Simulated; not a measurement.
# Electronic density of states of RbLiCO₃

RbLiCO₃ (space group P2₁/c, No. 14), a = 6.849 Å, b = 7.162 Å, c = 7.748 Å and β = 118.3°. A PBE calculation by the program (a plane-wave cutoff of 420 eV and 4 × 4 × 4 k-points); the density of states was taken on 6 × 6 × 6 k-points. The curves are smoothed (Gaussian, σ = 0.1 eV). Zero is the top of the valence band. Much of the empty weight without a curve is what the projection leaves unassigned; part of that should be Rb 4d, which it lacks.

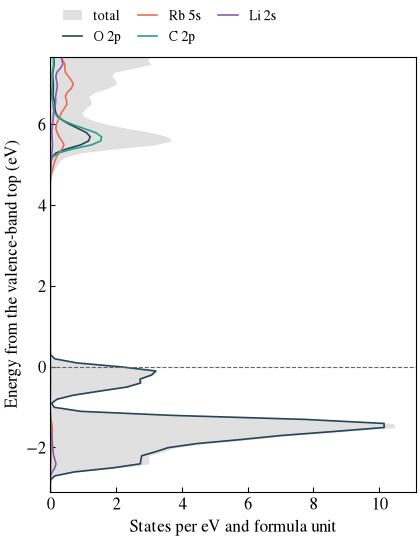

The uppermost 1 eV of the filled states is almost purely O 2p (98 %). The gap is 4.7 eV wide. Two groups of filled states stand apart in the plot, 0.5 eV from each other: 2 electrons per formula unit between −0.7 and 0.0 eV (O 2p leads) and 8 electrons per formula unit between −2.5 and −1.2 eV (O 2p leads).

PBE as a rule gives too small a gap.

Run time: 92 s on 4 threads of Arm Neoverse V2, shared host (SCF, bands and DOS, PBE, RbLiCO3, 24 atoms, k-mesh 4×4×4, cutoff 420 eV, dense mesh 6×6×6).
